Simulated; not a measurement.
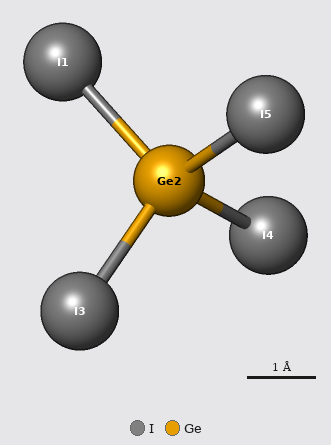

Figure 1. The structure as given in the input (ball-and-stick view, seen at a tilt; atoms are numbered from 1 in the order of the input). Sticks mark near contacts. Bond lengths as drawn: Ge–I 2.50 Å.

# Run report: GeI₄, molecular dynamics

GeI₄, SMILES [I][Ge]([I])([I])[I], computed with RKS r2SCAN/def2-SVP.

The geometry comes from this level: PBE0-D4/def2-TZVP. Figures and captions count atoms from 1; the log counts them from 0 in places.

### The input
```yaml
crystal:
  periodic: [false, false, false]
  atoms:
    - {symbol: I, position_ang: [-1.106849, -0.015305, 2.231205]}
    - {symbol: Ge, position_ang: [0.009946, -0.014710, -0.008259]}
    - {symbol: I, position_ang: [2.121697, -1.352003, 0.112448]}
    - {symbol: I, position_ang: [-1.523799, -1.029121, -1.705612]}
    - {symbol: I, position_ang: [0.548804, 2.337438, -0.671181]}
basis:
  gaussian: {orbitals: def2-SVP}
hamiltonian: {xc: {name: r2SCAN}}
md: {timestep: 2 fs, n_steps: 30, ensemble: nve, temperature: 1500, initial_velocities: maxwell_boltzmann, seed: 57}
```

Hardware: 2 CPU threads, shared host.

Launch command:
```bash
dft run in.yaml --threads 2 --pin off --events-out ev --progress --plain --max-ram 32768MiB --backend cpu
```

### The program's output
```
Functional definition: r2SCAN
  name "r2SCAN"
  cite "Furness, Kaplan, Ning, Perdew & Sun, J. Phys. Chem. Lett. 11, 8208 (2020) doi:10.1021/acs.jpclett.0c02405"
  cite "Furness, Kaplan, Ning, Perdew & Sun, J. Phys. Chem. Lett. 11, 9248 (2020) doi:10.1021/acs.jpclett.0c03077"
  parent r2scan
  parameter k0 = 0.174
  parameter k1 = 0.065
  parameter a1 = 4.9479
  exchange = r2scan_x(k0 = k0, k1 = k1, a1 = a1)
  correlation = r2scan_c
1615 factors; their error is unknown
mean field evaluation 1: about -88931.0469 eV, gradient 1.8e1 eV
mean field evaluation 2: about -88930.2787 eV, gradient 2.7e1 eV
mean field evaluation 4: about -88931.5010 eV, gradient 7.1e-1 eV
mean field evaluation 8: about -88931.4706 eV, gradient 2.9e-2 eV
mean field -88931.47063509 eV, -3268.1712659236 hartree, gradient 3.3e-5 eV, S^2 0.000000; 0 other end points of the search recorded, 0 dependent functions left out
the calculation of the forces begins
reference -88931.47064409 eV, -3268.1712662543 hartree; 66, 66 occupied and 70, 70 virtual orbitals, 1615 factors
md step     0: t =     0.00 fs  T =  1500.0 K  F+E_penalty+E_count = -88931.47063509 eV  E_kin = 0.581670 eV  conserved = -88930.88896509 eV  (23 SCF iters)
these checks for a lower state are left out or cut short: starts, cluster_reference, orbital_swaps, neighbouring_geometries, increment
1615 factors; their error is unknown
mean field evaluation 16: about -88931.4969 eV, gradient 6.5e-3 eV
mean field -88931.46503588 eV, -3268.1710601565 hartree, gradient 2.2e-5 eV, S^2 0.000000; 0 other end points of the search recorded, 0 dependent functions left out
the calculation of the forces begins
reference -88931.46504488 eV, -3268.1710604872 hartree; 66, 66 occupied and 70, 70 virtual orbitals, 1615 factors
md step     1: t =     2.00 fs  T =  1485.7 K  F+E_penalty+E_count = -88931.46503588 eV  E_kin = 0.576119 eV  conserved = -88930.88891677 eV  (25 SCF iters)
[... from here on the SCF iterations and repeated set-up lines of each step are left out, up to the last step ...]
md step     2: t =     4.00 fs  T =  1444.9 K  F+E_penalty+E_count = -88931.44913547 eV  E_kin = 0.560288 eV  conserved = -88930.88884788 eV  (26 SCF iters)
md step     3: t =     6.00 fs  T =  1380.1 K  F+E_penalty+E_count = -88931.42392121 eV  E_kin = 0.535160 eV  conserved = -88930.88876117 eV  (26 SCF iters)
md step     4: t =     8.00 fs  T =  1294.6 K  F+E_penalty+E_count = -88931.39068155 eV  E_kin = 0.502021 eV  conserved = -88930.88866017 eV  (26 SCF iters)
md step     5: t =    10.00 fs  T =  1192.4 K  F+E_penalty+E_count = -88931.35095321 eV  E_kin = 0.462405 eV  conserved = -88930.88854790 eV  (26 SCF iters)
md step     6: t =    12.00 fs  T =  1078.0 K  F+E_penalty+E_count = -88931.30647087 eV  E_kin = 0.418044 eV  conserved = -88930.88842697 eV  (26 SCF iters)
md step     7: t =    14.00 fs  T =   956.3 K  F+E_penalty+E_count = -88931.25911628 eV  E_kin = 0.370815 eV  conserved = -88930.88830130 eV  (26 SCF iters)
md step     8: t =    16.00 fs  T =   832.1 K  F+E_penalty+E_count = -88931.21085559 eV  E_kin = 0.322680 eV  conserved = -88930.88817557 eV  (26 SCF iters)
md step     9: t =    18.00 fs  T =   710.7 K  F+E_penalty+E_count = -88931.16366363 eV  E_kin = 0.275608 eV  conserved = -88930.88805515 eV  (26 SCF iters)
md step    10: t =    20.00 fs  T =   597.0 K  F+E_penalty+E_count = -88931.11943507 eV  E_kin = 0.231489 eV  conserved = -88930.88794587 eV  (26 SCF iters)
md step    11: t =    22.00 fs  T =   495.2 K  F+E_penalty+E_count = -88931.07988797 eV  E_kin = 0.192034 eV  conserved = -88930.88785416 eV  (27 SCF iters)
md step    12: t =    24.00 fs  T =   409.2 K  F+E_penalty+E_count = -88931.04646633 eV  E_kin = 0.158682 eV  conserved = -88930.88778482 eV  (27 SCF iters)
md step    13: t =    26.00 fs  T =   341.7 K  F+E_penalty+E_count = -88931.02025830 eV  E_kin = 0.132516 eV  conserved = -88930.88774210 eV  (27 SCF iters)
md step    14: t =    28.00 fs  T =   294.5 K  F+E_penalty+E_count = -88931.00193493 eV  E_kin = 0.114208 eV  conserved = -88930.88772709 eV  (27 SCF iters)
md step    15: t =    30.00 fs  T =   268.2 K  F+E_penalty+E_count = -88930.99172700 eV  E_kin = 0.103988 eV  conserved = -88930.88773942 eV  (26 SCF iters)
md step    16: t =    32.00 fs  T =   262.2 K  F+E_penalty+E_count = -88930.98943664 eV  E_kin = 0.101661 eV  conserved = -88930.88777542 eV  (27 SCF iters)
md step    17: t =    34.00 fs  T =   275.1 K  F+E_penalty+E_count = -88930.99448891 eV  E_kin = 0.106660 eV  conserved = -88930.88782919 eV  (26 SCF iters)
md step    18: t =    36.00 fs  T =   304.6 K  F+E_penalty+E_count = -88931.00601447 eV  E_kin = 0.118119 eV  conserved = -88930.88789547 eV  (27 SCF iters)
md step    19: t =    38.00 fs  T =   348.1 K  F+E_penalty+E_count = -88931.02294428 eV  E_kin = 0.134978 eV  conserved = -88930.88796670 eV  (27 SCF iters)
md step    20: t =    40.00 fs  T =   402.5 K  F+E_penalty+E_count = -88931.04411549 eV  E_kin = 0.156078 eV  conserved = -88930.88803741 eV  (27 SCF iters)
md step    21: t =    42.00 fs  T =   464.9 K  F+E_penalty+E_count = -88931.06836311 eV  E_kin = 0.180261 eV  conserved = -88930.88810254 eV  (27 SCF iters)
md step    22: t =    44.00 fs  T =   532.4 K  F+E_penalty+E_count = -88931.09459745 eV  E_kin = 0.206438 eV  conserved = -88930.88815946 eV  (27 SCF iters)
md step    23: t =    46.00 fs  T =   602.5 K  F+E_penalty+E_count = -88931.12185330 eV  E_kin = 0.233648 eV  conserved = -88930.88820571 eV  (27 SCF iters)
md step    24: t =    48.00 fs  T =   673.3 K  F+E_penalty+E_count = -88931.14931811 eV  E_kin = 0.261076 eV  conserved = -88930.88824178 eV  (27 SCF iters)
md step    25: t =    50.00 fs  T =   742.9 K  F+E_penalty+E_count = -88931.17633262 eV  E_kin = 0.288063 eV  conserved = -88930.88826939 eV  (27 SCF iters)
md step    26: t =    52.00 fs  T =   810.0 K  F+E_penalty+E_count = -88931.20237452 eV  E_kin = 0.314085 eV  conserved = -88930.88828984 eV  (27 SCF iters)
md step    27: t =    54.00 fs  T =   873.5 K  F+E_penalty+E_count = -88931.22703289 eV  E_kin = 0.338727 eV  conserved = -88930.88830588 eV  (26 SCF iters)
md step    28: t =    56.00 fs  T =   932.6 K  F+E_penalty+E_count = -88931.24997185 eV  E_kin = 0.361652 eV  conserved = -88930.88831975 eV  (26 SCF iters)
md step    29: t =    58.00 fs  T =   986.5 K  F+E_penalty+E_count = -88931.27089635 eV  E_kin = 0.382562 eV  conserved = -88930.88833419 eV  (26 SCF iters)
these checks for a lower state are left out or cut short: starts, cluster_reference, orbital_swaps, neighbouring_geometries, increment
1615 factors; their error is unknown
mean field -88931.28951869 eV, -3268.1646100187 hartree, gradient 2.5e-5 eV, S^2 0.000000; 0 other end points of the search recorded, 0 dependent functions left out
the calculation of the forces begins
reference -88931.28952782 eV, -3268.1646103542 hartree; 66, 66 occupied and 70, 70 virtual orbitals, 1615 factors
1615 factors; their error is unknown
mean field evaluation 192: about -88931.2895 eV, gradient 2.2e-3 eV
mean field -88931.28951869 eV, -3268.1646100187 hartree, gradient 2.5e-5 eV, S^2 0.000000; 1 other end points of the search recorded, 0 dependent functions left out
the calculation of the forces begins
reference -88931.28952782 eV, -3268.1646103542 hartree; 66, 66 occupied and 70, 70 virtual orbitals, 1615 factors
md step    30: t =    60.00 fs  T =  1034.5 K  F+E_penalty+E_count = -88931.28951869 eV  E_kin = 0.401168 eV  conserved = -88930.88835043 eV  (26 SCF iters)
```

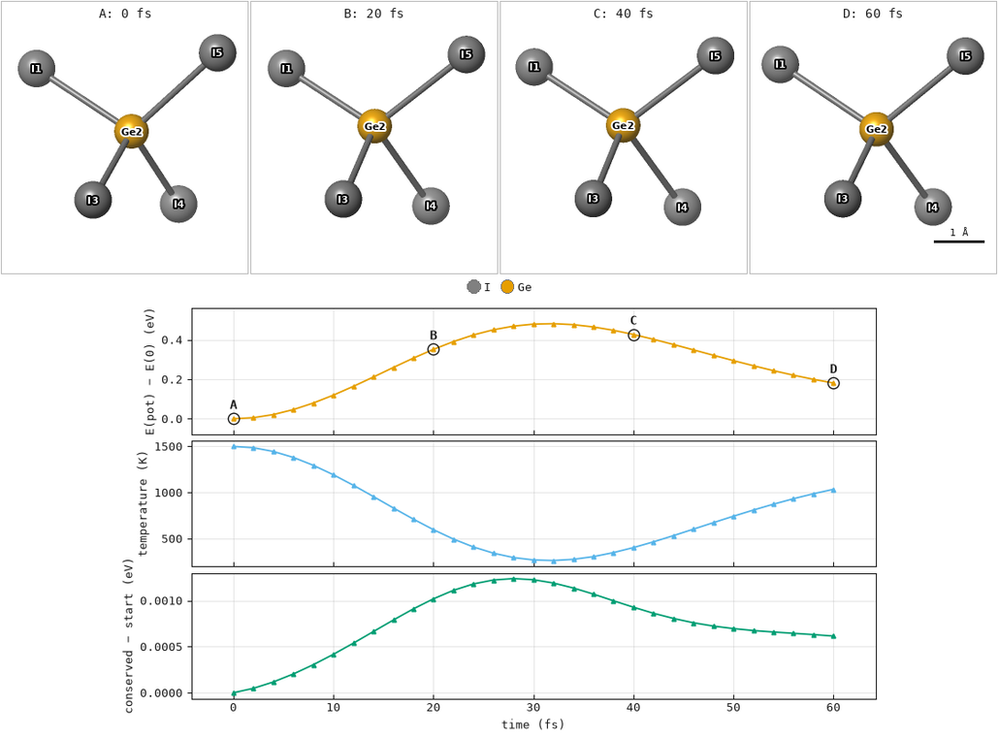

Figure 2. Frames of the molecular dynamics (ball-and-stick, seen on its broad side) above the curves, on which the letters mark them. The trajectory kept here has 31 frames over 60 fs. The temperature starts at 1500 K, ranges from 262 to 1500 K and averages 595 K over the second half. The potential energy ends 0.181 eV above its first value. The conserved quantity stays within 0.0012 eV. After an unweighted best fit of the last frame on the first, the root-mean-square displacement is 0.10 Å.

```
Total energy: -88931.28952782 eV, -3268.1646103542 hartree
Atom 0 at    -1.118291     0.007097     2.355809 Å, force     0.200524    -0.043071    -0.435521 eV/Å
Atom 1 at     0.046107    -0.008656     0.076347 Å, force    -1.310587    -0.647140    -0.552389 eV/Å
Atom 2 at     2.145659    -1.314398     0.102564 Å, force     0.351835    -0.328599     0.102812 eV/Å
Atom 3 at    -1.562204    -1.029490    -1.842709 Å, force     0.658742     0.368239     0.967452 eV/Å
Atom 4 at     0.553992     2.274334    -0.697226 Å, force     0.099486     0.650570    -0.082354 eV/Å
Dipole moment:     0.173000     0.086194     0.121745 e Å
```

### Trajectory as extended XYZ (Å, eV, eV/Å), 18 of the 31 frames kept, from step=0 to step=30
```
5
Properties=species:S:1:pos:R:3:forces:R:3 step=0 time_fs=0.0 energy=-88931.47064 temperature=1500.0
I    -1.1068   -0.0153    2.2312   -0.0987   0.0000   0.1978
Ge    0.0099   -0.0147   -0.0083    0.0001  -0.0001  -0.0001
I     2.1217   -1.3520    0.1124    0.1867  -0.1181   0.0107
I    -1.5238   -1.0291   -1.7056   -0.1356  -0.0896  -0.1500
I     0.5488    2.3374   -0.6712    0.0476   0.2078  -0.0585
5
Properties=species:S:1:pos:R:3:forces:R:3 step=2 time_fs=4.0 energy=-88931.44914 temperature=1444.9
I    -1.1015   -0.0137    2.2276   -0.2698  -0.0012   0.5506
Ge    0.0175   -0.0068    0.0308   -0.1797  -0.1971  -0.7187
I     2.1196   -1.3469    0.1109    0.2583  -0.1665   0.0388
I    -1.5310   -1.0321   -1.7214    0.1287   0.0842   0.1806
I     0.5484    2.3292   -0.6725    0.0626   0.2807  -0.0513
5
Properties=species:S:1:pos:R:3:forces:R:3 step=4 time_fs=8.0 energy=-88931.39068 temperature=1294.6
I    -1.0964   -0.0120    2.2246   -0.4635  -0.0044   0.9343
Ge    0.0248    0.0008    0.0683   -0.2596  -0.3429  -1.3990
I     2.1179   -1.3421    0.1095    0.3209  -0.2103   0.0635
I    -1.5381   -1.0350   -1.7371    0.3279   0.2151   0.4452
I     0.5480    2.3213   -0.6740    0.0743   0.3425  -0.0440
5
Properties=species:S:1:pos:R:3:forces:R:3 step=5 time_fs=10.0 energy=-88931.35095 temperature=1192.4
I    -1.0941   -0.0112    2.2235   -0.5651  -0.0067   1.1297
Ge    0.0282    0.0043    0.0861   -0.2685  -0.3987  -1.7183
I     2.1172   -1.3397    0.1087    0.3484  -0.2302   0.0745
I    -1.5415   -1.0364   -1.7447    0.4062   0.2664   0.5545
I     0.5478    2.3174   -0.6747    0.0790   0.3692  -0.0404
5
Properties=species:S:1:pos:R:3:forces:R:3 step=7 time_fs=14.0 energy=-88931.25912 temperature=956.3
I    -1.0899   -0.0096    2.2224   -0.7658  -0.0126   1.5058
Ge    0.0346    0.0107    0.1186   -0.2444  -0.4826  -2.2986
I     2.1160   -1.3352    0.1074    0.3961  -0.2661   0.0936
I    -1.5479   -1.0389   -1.7594    0.5278   0.3455   0.7328
I     0.5476    2.3102   -0.6762    0.0863   0.4157  -0.0336
5
Properties=species:S:1:pos:R:3:forces:R:3 step=9 time_fs=18.0 energy=-88931.16366 temperature=710.7
I    -1.0867   -0.0080    2.2232   -0.9432  -0.0192   1.8271
Ge    0.0405    0.0160    0.1464   -0.1966  -0.5385  -2.7736
I     2.1153   -1.3311    0.1062    0.4355  -0.2975   0.1091
I    -1.5537   -1.0409   -1.7732    0.6125   0.3996   0.8657
I     0.5475    2.3034   -0.6778    0.0917   0.4555  -0.0283
5
Properties=species:S:1:pos:R:3:forces:R:3 step=11 time_fs=22.0 energy=-88931.07989 temperature=495.2
I    -1.0847   -0.0064    2.2262   -1.0710  -0.0252   2.0510
Ge    0.0459    0.0202    0.1682   -0.1650  -0.5770  -3.1091
I     2.1152   -1.3273    0.1051    0.4690  -0.3256   0.1211
I    -1.5587   -1.0425   -1.7860    0.6707   0.4354   0.9627
I     0.5475    2.2972   -0.6794    0.0963   0.4924  -0.0257
5
Properties=species:S:1:pos:R:3:forces:R:3 step=12 time_fs=24.0 energy=-88931.04647 temperature=409.2
I    -1.0842   -0.0056    2.2286   -1.1091  -0.0276   2.1150
Ge    0.0485    0.0218    0.1767   -0.1661  -0.5925  -3.2155
I     2.1154   -1.3256    0.1046    0.4842  -0.3388   0.1259
I    -1.5610   -1.0431   -1.7919    0.6925   0.4480   1.0004
I     0.5475    2.2943   -0.6802    0.0986   0.5108  -0.0259
5
Properties=species:S:1:pos:R:3:forces:R:3 step=14 time_fs=28.0 energy=-88931.00193 temperature=294.5
I    -1.0841   -0.0040    2.2353   -1.1248  -0.0304   2.1342
Ge    0.0535    0.0242    0.1885   -0.2165  -0.6200  -3.2960
I     2.1161   -1.3224    0.1037    0.5124  -0.3641   0.1331
I    -1.5647   -1.0439   -1.8029    0.7253   0.4656   1.0582
I     0.5477    2.2890   -0.6818    0.1035   0.5490  -0.0295
5
Properties=species:S:1:pos:R:3:forces:R:3 step=16 time_fs=32.0 energy=-88930.98944 temperature=262.2
I    -1.0854   -0.0025    2.2446   -1.0577  -0.0307   2.0072
Ge    0.0579    0.0252    0.1933   -0.3367  -0.6465  -3.2040
I     2.1175   -1.3196    0.1030    0.5377  -0.3876   0.1372
I    -1.5677   -1.0441   -1.8126    0.7477   0.4752   1.0970
I     0.5480    2.2844   -0.6835    0.1091   0.5895  -0.0375
5
Properties=species:S:1:pos:R:3:forces:R:3 step=18 time_fs=36.0 energy=-88931.00601 temperature=304.6
I    -1.0879   -0.0010    2.2564   -0.9188  -0.0288   1.7532
Ge    0.0616    0.0249    0.1913   -0.5169  -0.6734  -2.9632
I     2.1195   -1.3174    0.1024    0.5582  -0.4081   0.1387
I    -1.5697   -1.0437   -1.8210    0.7624   0.4789   1.1207
I     0.5484    2.2805   -0.6852    0.1151   0.6314  -0.0494
5
Properties=species:S:1:pos:R:3:forces:R:3 step=19 time_fs=38.0 energy=-88931.02294 temperature=348.1
I    -1.0897   -0.0003    2.2631   -0.8289  -0.0275   1.5894
Ge    0.0631    0.0241    0.1879   -0.6221  -0.6866  -2.7992
I     2.1207   -1.3164    0.1022    0.5657  -0.4165   0.1385
I    -1.5703   -1.0433   -1.8247    0.7673   0.4788   1.1275
I     0.5486    2.2788   -0.6861    0.1180   0.6519  -0.0562
5
Properties=species:S:1:pos:R:3:forces:R:3 step=21 time_fs=42.0 energy=-88931.06836 temperature=464.9
I    -1.0938    0.0011    2.2779   -0.6243  -0.0251   1.2142
Ge    0.0650    0.0216    0.1768   -0.8429  -0.7109  -2.4125
I     2.1238   -1.3149    0.1019    0.5720  -0.4280   0.1367
I    -1.5709   -1.0420   -1.8310    0.7721   0.4749   1.1319
I     0.5493    2.2760   -0.6879    0.1232   0.6891  -0.0702
5
Properties=species:S:1:pos:R:3:forces:R:3 step=23 time_fs=46.0 energy=-88931.12185 temperature=602.5
I    -1.0987    0.0025    2.2942   -0.4080  -0.0241   0.8100
Ge    0.0652    0.0176    0.1605   -1.0502  -0.7283  -1.9842
I     2.1275   -1.3139    0.1018    0.5628  -0.4296   0.1331
I    -1.5706   -1.0402   -1.8359    0.7692   0.4656   1.1238
I     0.5501    2.2741   -0.6898    0.1262   0.7164  -0.0827
5
Properties=species:S:1:pos:R:3:forces:R:3 step=25 time_fs=50.0 energy=-88931.17633 temperature=742.9
I    -1.1042    0.0038    2.3114   -0.2009  -0.0256   0.4109
Ge    0.0630    0.0120    0.1400   -1.2145  -0.7331  -1.5496
I     2.1319   -1.3134    0.1018    0.5332  -0.4186   0.1276
I    -1.5693   -1.0378   -1.8395    0.7566   0.4498   1.1020
I     0.5510    2.2731   -0.6918    0.1256   0.7275  -0.0909
5
Properties=species:S:1:pos:R:3:forces:R:3 step=26 time_fs=52.0 energy=-88931.20237 temperature=810.0
I    -1.1070    0.0045    2.3203   -0.1055  -0.0275   0.2211
Ge    0.0610    0.0086    0.1285   -1.2732  -0.7288  -1.3375
I     2.1344   -1.3134    0.1019    0.5095  -0.4078   0.1240
I    -1.5683   -1.0364   -1.8408    0.7457   0.4389   1.0852
I     0.5515    2.2729   -0.6928    0.1235   0.7252  -0.0928
5
Properties=species:S:1:pos:R:3:forces:R:3 step=28 time_fs=56.0 energy=-88931.24997 temperature=932.6
I    -1.1127    0.0058    2.3381    0.0634  -0.0337  -0.1296
Ge    0.0550    0.0007    0.1034   -1.3336  -0.7025  -0.9317
I     2.1398   -1.3137    0.1022    0.4432  -0.3751   0.1150
I    -1.5657   -1.0332   -1.8424    0.7121   0.4097   1.0377
I     0.5527    2.2732   -0.6950    0.1149   0.7016  -0.0913
5
Properties=species:S:1:pos:R:3:forces:R:3 step=30 time_fs=60.0 energy=-88931.28952 temperature=1034.5
I    -1.1183    0.0071    2.3558    0.2005  -0.0431  -0.4355
Ge    0.0461   -0.0087    0.0763   -1.3106  -0.6471  -0.5524
I     2.1457   -1.3144    0.1026    0.3518  -0.3286   0.1028
I    -1.5622   -1.0295   -1.8427    0.6587   0.3682   0.9675
I     0.5540    2.2743   -0.6972    0.0995   0.6506  -0.0824
```

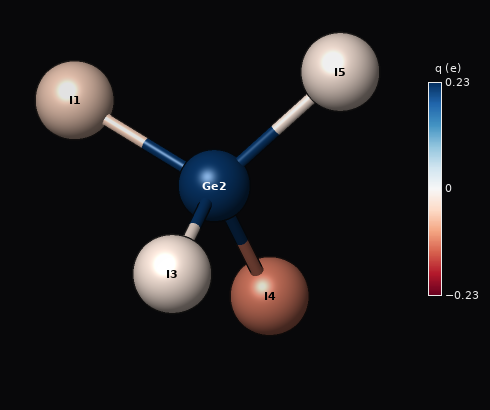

Figure 3. Mulliken charges, as the colour of each atom (ball-and-stick view, seen on its broad side; atoms are numbered from 1 in the order of the input). By element: I −0.12 to −0.03 and Ge +0.22 e.

### Results in brief

| quantity | value |
| --- | --- |
| outcome | finished |
| mean temperature over the second half | 595 K |
| trajectory | 30 steps, 60 fs |
| ensemble | nve |
| temperature in the input | 1500 K |
| time step | 2 fs |
| potential energy (last step) | −88931.2895 eV |
| SCF solution under orbital rotations (last step) | stable |
| largest force (length of the vector) (last step) | 1.563 eV/Å |
| dipole moment (last step) | 1.10 D |
| wall time | 2.9 min (CPU time 5.6 min) |
| peak memory | 0.49 GiB |

### Notes

So short a trajectory is not equilibrated.
